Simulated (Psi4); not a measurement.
# C2H6O (dimethyl ether), step by step

Wanted: a geometry optimisation (singlet C2H6O, HF/6-31G*), then a single-point energy (doublet C2H6O+, UHF/6-31G*), then a geometry optimisation (doublet C2H6O+, UHF/6-31G*), then a single-point energy (singlet C2H6O, HF/6-31G*) of C2H6O. 

Program for the calculation: Psi4 1.11.

**The experiment to reproduce.**

NIST CCCBDB quotes, for the gas: dipole moment 1.3 D.

How close the calculation comes is told below.

## (1) Starting point

C2H6O has 9 atoms, charge 0, and is taken as a singlet. SMILES: `COC`. All atoms were displaced at random from a relaxed shape. The run starts from this shape.

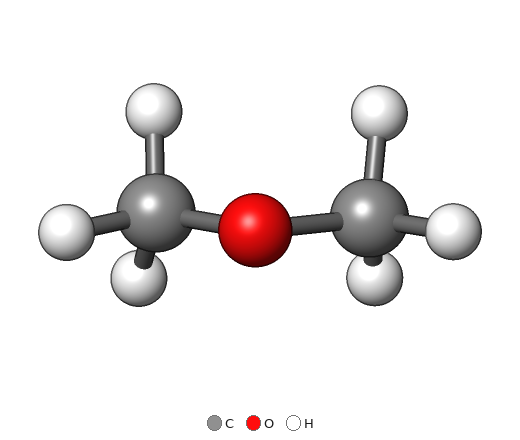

Viewed from a chosen angle; carbon grey, oxygen red, hydrogen white.

## (2) A structure relaxation at HF/6-31G(d) (density fitting, Cartesian functions) (run 1)

Input file c2h6o.inp:

```
memory 1.6 GB

molecule {
  C
  O 1 1.472661
  C 2 1.337816 1 106.05246
  H 1 0.926982 2 114.18269 3 -61.39388
  H 1 1.150262 4 109.18565 2 117.02147
  H 1 1.162189 4 113.82561 5 116.02937
  H 3 1.124426 2 120.83202 1 61.03581
  H 3 1.166443 7 101.43337 2 -115.59056
  H 3 1.136739 7 107.62806 8 -115.79759
  units angstrom
}


E, wfn = optimize("scf/6-31G*", return_wfn=True)
print_variables()
```

Run with:

```sh
$ psi4 -i c2h6o.inp -o c2h6o.out -n 1
```

c2h6o.out:

```text
[...]
  Running in c1 symmetry.
[...]
  Nuclear repulsion =   84.375038115456874
[...]
  Multiplicity = 1
[...]
  Nalpha       = 13
  Nbeta        = 13
[...]
    Number of basis functions: 57
[...]
   @DF-RHF iter   1:  -153.95696334839766   -6.69604e-01   5.44503e-03 ADIIS/DIIS
[...]
   @DF-RHF iter   7:  -154.06464078744503   -2.64322e-12   8.31681e-09 DIIS
[...]
    Orbital Energies [Eh]
    ---------------------
    Doubly Occupied:
       1A    -20.556362     2A    -11.265299     3A    -11.265279
       4A     -1.379440     5A     -0.974858     6A     -0.873018
       7A     -0.661795     8A     -0.654235     9A     -0.645185
      10A     -0.551864    11A     -0.529728    12A     -0.474807
      13A     -0.417444
[...]
  @DF-RHF Final Energy:  -154.06464078744503
   => Energetics <=
    Nuclear Repulsion Energy =             84.7639645394440180
    One-Electron Energy =                -377.1585830509505399
    Two-Electron Energy =                 138.3299777240614787
    Total Energy =                       -154.0646407874450290
[...]
 Multipole Moments:
 ------------------------------------------------------------------------------------
     Multipole            Electronic (a.u.)      Nuclear  (a.u.)        Total (a.u.)
 ------------------------------------------------------------------------------------
 L = 1.  Multiply by 2.5417464519 to convert [e a0] to [Debye]
 Dipole X            :          0.0000190           -0.0000146            0.0000044
 Dipole Y            :          1.5497669           -2.0371923           -0.4874254
 Dipole Z            :          1.0113813           -1.3289179           -0.3175366
 Magnitude           :                                                    0.5817327
[...]
  -Total Gradient:
     Atom            X                  Y                   Z
    ------   -----------------  -----------------  -----------------
       1       -0.000024439840    -0.000040392186    -0.000055882780
       2       -0.000030489159    -0.000009076772    -0.000059316069
       3       -0.000030052543    -0.000099996842     0.000199735997
       4        0.000044616250    -0.000012588556     0.000028407688
       5       -0.000048198566    -0.000008652019    -0.000040991897
       6        0.000023569078     0.000086390484     0.000018455952
       7        0.000000461511     0.000039094265    -0.000014546396
       8        0.000032304262    -0.000056289337    -0.000026463019
       9        0.000032229008     0.000101510963    -0.000049399477
[...]
```

On the terminal:

```text
Optimizer: Optimization complete!
```

Wall time 3.9 s (1 thread of Intel Xeon 6975P-C (Granite Rapids), shared host); peak memory 0.23 GiB.

Step by step:

```
step  energy from the first frame kept (eV)  largest force (eV/Å)
   0                                 0.0000               12.8575
   1                                -1.2506                2.2757
   2                                -1.3215                0.4401
   3                                -1.3283                0.1742
   4                                -1.3291                0.0644
   5                                -1.3292                0.0290
   6                                -1.3293                0.0116
```

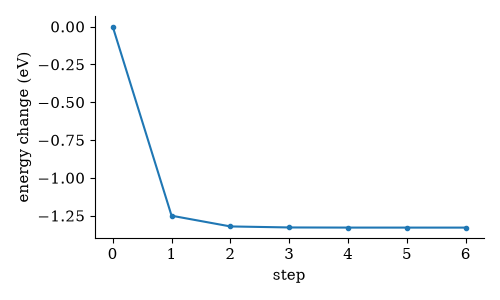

Energy along the run.

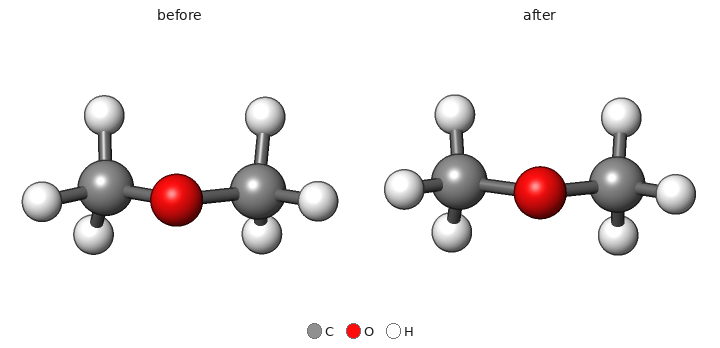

Before and after, at one scale.

After the run. Bond lengths: C1–O2 1.391 Å, O2–C3 1.391 Å, C1–H4 1.089 Å, C1–H5 1.081 Å, C1–H6 1.089 Å, C3–H7 1.089 Å, C3–H8 1.081 Å, C3–H9 1.089 Å. Some angles: C1–O2–C3 113.8°, O2–C1–H4 111.5°, O2–C1–H5 107.7°, O2–C1–H6 111.5°, O2–C3–H7 111.5°, O2–C3–H8 107.7°, O2–C3–H9 111.5°, H4–C1–H5 108.9°, H4–C1–H6 108.4°, H5–C1–H6 108.8°.

## (3) The doublet cation: the energy at UHF/6-31G(d) (density fitting, Cartesian functions) (run 2)

Input file job.py:

```python
import psi4

psi4.set_memory('1600 MB')
psi4.set_num_threads(1)
psi4.set_output_file('output.dat', False)

mol = psi4.geometry("""
1 2
C     -0.90226864     1.65085907    -1.09298358
O      1.04289638    -0.11815513    -1.08433430
C      1.03963283    -1.68868761     1.02453014
H     -2.74803784     0.74131121    -1.08157530
H     -0.72269363     2.76108640    -2.79907367
H     -0.78618465     2.90699593     0.53243600
H     -0.70244144    -2.77636106     1.15104352
H      2.61260873    -2.97955764     0.83900816
H      1.26204792    -0.61297991     2.76424224
units au
symmetry c1
""")

options = {'basis': '6-31G*', 'reference': 'uhf'}
psi4.set_options(options)

e_tot = psi4.energy("scf", molecule=mol)
print(f'scf energy: {e_tot:.10f} Eh')
for k, v in sorted(psi4.core.scalar_variables().items()):
    print(f'{k:45s} {v:18.10f}')
```

Run with:

```sh
$ python job.py
```

output.dat:

```text
[...]
  Running in c1 symmetry.
[...]
  Nuclear repulsion =   84.763968799512028
[...]
  Multiplicity = 2
[...]
  Nalpha       = 13
  Nbeta        = 12
[...]
    Number of basis functions: 57
[...]
   @DF-UHF iter   1:  -153.64686129889594   -2.50795e-01   5.29449e-03 DIIS/ADIIS
[...]
   @DF-UHF iter  10:  -153.73902701138854   -3.36827e-08   5.09698e-07 DIIS
[...]
   @S^2 Observed:                7.624994254E-01
[...]
    Orbital Energies [Eh]
    ---------------------
    Alpha Occupied:
       1A    -21.029052     2A    -11.530088     3A    -11.530068
       4A     -1.822448     5A     -1.286545     6A     -1.169330
       7A     -1.079703     8A     -0.991677     9A     -0.981187
      10A     -0.824299    11A     -0.798799    12A     -0.794620
      13A     -0.791095
    Alpha Virtual:
      14A      0.004721    15A      0.049831    16A      0.081334
      17A      0.082496    18A      0.085386    19A      0.116919
      20A      0.126394    21A      0.160633    22A      0.466075
      23A      0.491881    24A      0.502804    25A      0.519536
[...]
  @DF-UHF Final Energy:  -153.73902701138854
   => Energetics <=
    Nuclear Repulsion Energy =             84.7639687995120283
    One-Electron Energy =                -369.0474313459337736
    Two-Electron Energy =                 130.5444355350331875
    Total Energy =                       -153.7390270113885435
  UHF NO Occupations:
  HONO-2 :   11  A 1.9979559
  HONO-1 :   12  A 1.9978669
  HONO-0 :   13  A 1.0000000
  LUNO+0 :   14  A 0.0021331
  LUNO+1 :   15  A 0.0020441
[...]
 Multipole Moments:
 ------------------------------------------------------------------------------------
     Multipole            Electronic (a.u.)      Nuclear  (a.u.)        Total (a.u.)
 ------------------------------------------------------------------------------------
 L = 1.  Multiply by 2.5417464519 to convert [e a0] to [Debye]
 Dipole X            :          1.2246245           -1.6506977           -0.4260732
 Dipole Y            :         -0.1252320            0.1688014            0.0435694
 Dipole Z            :         -1.3190091            1.7784479            0.4594388
 Magnitude           :                                                    0.6281088
[...]
```

On the terminal:

```text
scf energy: -153.7390270114 Eh
CURRENT ENERGY                                   -153.7390270114
CURRENT REFERENCE ENERGY                         -153.7390270114
DD SOLVATION ENERGY                                 0.0000000000
HF KINETIC ENERGY                                 153.6462038876
HF POTENTIAL ENERGY                              -307.3852308990
HF TOTAL ENERGY                                  -153.7390270114
HF VIRIAL RATIO                                     2.0006041355
NUCLEAR REPULSION ENERGY                           84.7639687995
ONE-ELECTRON ENERGY                              -369.0474313459
PCM POLARIZATION ENERGY                             0.0000000000
PE ENERGY                                           0.0000000000
SCF ITERATION ENERGY                             -153.7390270114
SCF ITERATIONS                                     10.0000000000
SCF TOTAL ENERGY                                 -153.7390270114
TWO-ELECTRON ENERGY                               130.5444355350
```

Wall time 1.2 s (1 thread of Intel Xeon 6975P-C (Granite Rapids), shared host); peak memory 0.19 GiB.

## (4) The doublet cation: a structure relaxation at UHF/6-31G(d) (density fitting, Cartesian functions) (run 3)

Input file job.inp:

```
memory 1600 mb

molecule {
  1 2
  C     -0.90226864     1.65085907    -1.09298358
  O      1.04289638    -0.11815513    -1.08433430
  C      1.03963283    -1.68868761     1.02453014
  H     -2.74803784     0.74131121    -1.08157530
  H     -0.72269363     2.76108640    -2.79907367
  H     -0.78618465     2.90699593     0.53243600
  H     -0.70244144    -2.77636106     1.15104352
  H      2.61260873    -2.97955764     0.83900816
  H      1.26204792    -0.61297991     2.76424224
  units bohr
  symmetry c1
}

set globals {
  basis 6-31G*
  reference uhf
}

e = opt("hf")
```

Run with:

```sh
$ psi4 job.inp job.out -n 1
```

job.out:

```text
[...]
  Running in c1 symmetry.
[...]
  Nuclear repulsion =   84.763968799512028
[...]
  Multiplicity = 2
[...]
  Nalpha       = 13
  Nbeta        = 12
[...]
    Number of basis functions: 57
[...]
   @DF-UHF iter   1:  -153.64686129889594   -2.50795e-01   5.29449e-03 ADIIS/DIIS
[...]
   @DF-UHF iter  12:  -153.74846878464317   -1.18234e-11   4.36344e-09 DIIS
[...]
   @S^2 Observed:                7.617940732E-01
[...]
  @DF-UHF Final Energy:  -153.74846878464317
   => Energetics <=
    Nuclear Repulsion Energy =             82.2405382066547617
    One-Electron Energy =                -364.3063156520346411
    Two-Electron Energy =                 128.3173086607366997
    Total Energy =                       -153.7484687846431655
  UHF NO Occupations:
  HONO-2 :   11  A 1.9986167
  HONO-1 :   12  A 1.9975258
  HONO-0 :   13  A 1.0000000
  LUNO+0 :   14  A 0.0024742
  LUNO+1 :   15  A 0.0013833
[...]
 Multipole Moments:
 ------------------------------------------------------------------------------------
     Multipole            Electronic (a.u.)      Nuclear  (a.u.)        Total (a.u.)
 ------------------------------------------------------------------------------------
 L = 1.  Multiply by 2.5417464519 to convert [e a0] to [Debye]
 Dipole X            :          1.0769467           -1.4748922           -0.3979455
 Dipole Y            :         -0.1094823            0.1500348            0.0405525
 Dipole Z            :         -1.1600286            1.5888431            0.4288145
 Magnitude           :                                                    0.5864188
[...]
  -Total Gradient:
     Atom            X                  Y                   Z
    ------   -----------------  -----------------  -----------------
       1        0.000188659681    -0.000016054875    -0.000202858022
       2       -0.000303091502     0.000026218769     0.000317597828
       3        0.000196423805    -0.000012046956    -0.000192010589
       4       -0.000003277504    -0.000073695964     0.000075906710
       5        0.000004141278     0.000044309714    -0.000063941229
       6        0.000013461786    -0.000057095205     0.000086774094
       7       -0.000083800373     0.000061792400    -0.000016037980
       8        0.000057540063    -0.000050551277    -0.000005870452
       9       -0.000070057234     0.000077123395     0.000000439639
[...]
```

The script printed:

```text
Optimizer: Optimization complete!
```

Run time: 3.6 s. Hardware: 1 thread of Intel Xeon 6975P-C (Granite Rapids), shared host; peak memory 0.23 GiB.

The path in brief:

| step | energy from the first frame kept (eV) | largest force (eV/Å) |
| --- | --- | --- |
| 0 | 0.0000 | 3.1839 |
| 1 | -0.2212 | 1.0295 |
| 2 | -0.2514 | 0.3259 |
| 3 | -0.2564 | 0.0949 |
| 4 | -0.2569 | 0.0226 |

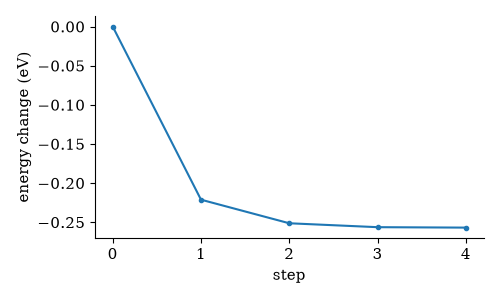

Energy along the run.

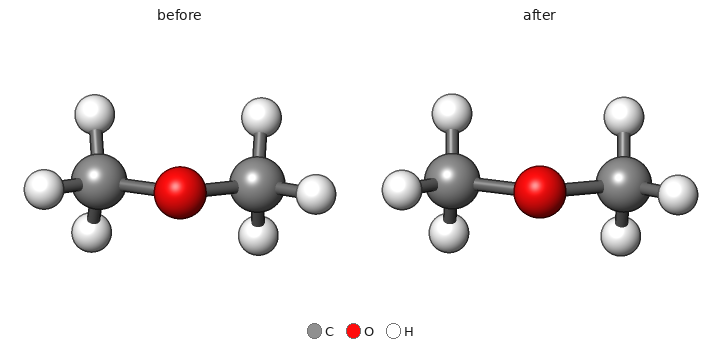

Before and after, at one scale.

After the run. Bond lengths: C1–O2 1.457 Å, O2–C3 1.457 Å, C1–H4 1.081 Å, C1–H5 1.075 Å, C1–H6 1.081 Å, C3–H7 1.081 Å, C3–H8 1.075 Å, C3–H9 1.081 Å. Some angles: C1–O2–C3 120.4°, O2–C1–H4 106.4°, O2–C1–H5 105.9°, O2–C1–H6 106.4°, O2–C3–H7 106.4°, O2–C3–H8 105.9°, O2–C3–H9 106.3°, H4–C1–H5 113.1°, H4–C1–H6 111.4°, H5–C1–H6 113.1°.

## (5) The energy at HF/6-31G(d) (density fitting, Cartesian functions) (run 4)

Input file calc.dat:

```
memory 1600 mb

molecule mol {
  0 1
  C
  O 1 R2
  C 2 R3 1 A3
  H 1 R4 2 A4 3 D4
  H 1 R5 4 A5 2 D5
  H 1 R6 5 A6 4 D6
  H 3 R7 2 A7 1 D7
  H 3 R8 7 A8 2 D8
  H 3 R9 8 A9 7 D9

  R2 = 1.456737
  R3 = 1.456744
  A3 = 120.40425
  R4 = 1.08113
  A4 = 106.36602
  D4 = -59.42647
  R5 = 1.074669
  A5 = 113.09927
  D5 = 115.78729
  R6 = 1.081138
  A6 = 113.09649
  D6 = -127.8406
  R7 = 1.081117
  A7 = 106.37666
  D7 = 59.29964
  R8 = 1.074669
  A8 = 113.10448
  D8 = -115.79538
  R9 = 1.081149
  A9 = 113.09125
  D9 = 127.84135
}

set globals {
  basis 6-31G*
  reference rhf
}

E, wfn = energy("scf", return_wfn=True)
```

Run with:

```sh
$ psi4 -n 1 calc.dat calc.out
```

calc.out:

```text
[...]
  Running in c1 symmetry.
[...]
  Nuclear repulsion =   82.240545673889784
[...]
  Multiplicity = 1
[...]
  Nalpha       = 13
  Nbeta        = 13
[...]
    Number of basis functions: 57
[...]
   @DF-RHF iter   1:  -153.99359623264445   -8.45540e-01   5.62649e-03 DIIS/ADIIS
[...]
   @DF-RHF iter   8:  -154.05259369298705   -8.76497e-09   3.34375e-07 DIIS
[...]
    Orbital Energies [Eh]
    ---------------------
    Doubly Occupied:
       1A    -20.536624     2A    -11.266158     3A    -11.266134
       4A     -1.325107     5A     -0.966743     6A     -0.867452
       7A     -0.644913     8A     -0.639355     9A     -0.610382
      10A     -0.563025    11A     -0.542496    12A     -0.450611
      13A     -0.408974
[...]
  @DF-RHF Final Energy:  -154.05259369298705
   => Energetics <=
    Nuclear Repulsion Energy =             82.2405456738897840
    One-Electron Energy =                -372.4103405425918254
    Two-Electron Energy =                 136.1172011757150244
    Total Energy =                       -154.0525936929870454
[...]
 Multipole Moments:
 ------------------------------------------------------------------------------------
     Multipole            Electronic (a.u.)      Nuclear  (a.u.)        Total (a.u.)
 ------------------------------------------------------------------------------------
 L = 1.  Multiply by 2.5417464519 to convert [e a0] to [Debye]
 Dipole X            :          0.0005602           -0.0004542            0.0001060
 Dipole Y            :          1.3440823           -1.8857594           -0.5416771
 Dipole Z            :          0.7697010           -1.0798840           -0.3101830
 Magnitude           :                                                    0.6242016
[...]
```

Wall time 1.2 s (1 thread of Intel Xeon 6975P-C (Granite Rapids), shared host); peak memory 0.19 GiB.

## (6) Results

| quantity | value |
| --- | --- |
| run 1, HF/6-31G*: total energy at the end | -154.06464 Eh |
| run 1, HF/6-31G*: dipole moment | 1.48 D |
| run 1, HF/6-31G*: HOMO energy | -11.36 eV |
| run 1, HF/6-31G*: LUMO energy | 6.44 eV |
| run 1, HF/6-31G*: HOMO–LUMO gap | 17.79 eV |
| doublet cation, run 2: total energy | -153.73903 Eh |
| doublet cation, run 2: HOMO energy (highest over α and β) | -21.23 eV |
| doublet cation, run 2: LUMO energy (lowest over α and β) | -6.36 eV |
| doublet cation, run 2: ⟨S²⟩ | 0.762 |
| doublet cation, run 3: total energy at the end | -153.74847 Eh |
| doublet cation, run 3: HOMO energy (highest over α and β) | -21.00 eV |
| doublet cation, run 3: LUMO energy (lowest over α and β) | -5.54 eV |
| doublet cation, run 3: ⟨S²⟩ | 0.762 |
| run 4, HF/6-31G*: total energy | -154.05259 Eh |
| run 4, HF/6-31G*: dipole moment | 1.59 D |
| run 4, HF/6-31G*: HOMO energy | -11.13 eV |
| run 4, HF/6-31G*: LUMO energy | 6.29 eV |
| run 4, HF/6-31G*: HOMO–LUMO gap | 17.42 eV |
| adiabatic ionisation energy (to the doublet cation, no zero-point term) | 8.603 eV |

In words: The adiabatic ionisation energy (to the doublet cation, no zero-point term) is 8.60 eV (830 kJ/mol). The optimisation (run 1, HF/6-31G*) took 7 steps and changed the energy by -1.329 eV. At HF/6-31G*: The measured dipole moment is 1.30 D (NIST CCCBDB); the computed value is 0.18 D (14 %) too high. The optimisation (doublet cation, run 3) took 5 steps and changed the energy by -0.257 eV.
